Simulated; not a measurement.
# Atoms in Rh₃Te₈

Rh₃Te₈ in the trigonal space group R3̄, with a = 9.123 Å and c = 10.905 Å. The picture shows the structure after relaxing cell and atoms with PBEsol.

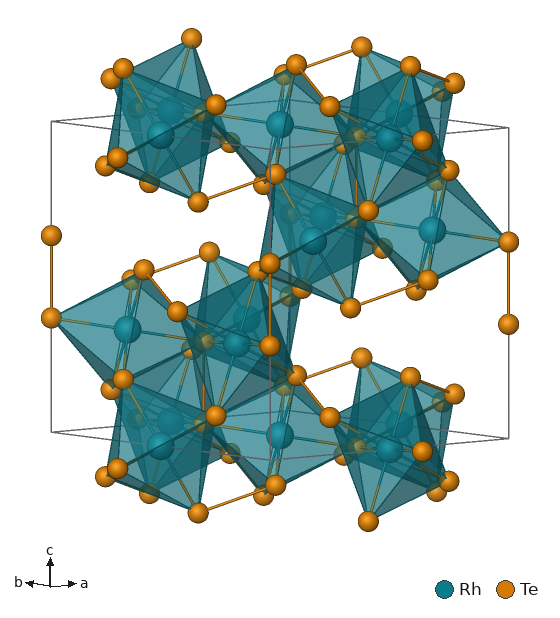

The Rh atoms sit inside the shaded polyhedra. Thin lines mark the conventional cell. Atoms beyond the cell are drawn where they complete the neighbours of those inside.

Around each Rh lie six Te, at the corners of an octahedron, 2.64–2.66 Å away. The RhTe₆ octahedra share corners with one another. Taken together, the bonds run through the whole crystal in three dimensions.

With 3 formula units in a cell of 785.9 Å³ the density is 8.43 g/cm³. The run says nothing on whether this crystal structure is the stable one.

Cost of the run (cell relaxation, PBEsol, Te8Rh3, 11 atoms, k-mesh 6×6×6, cutoff 420 eV): 99 s of wall time on 4 threads of Arm Neoverse V2, shared host.
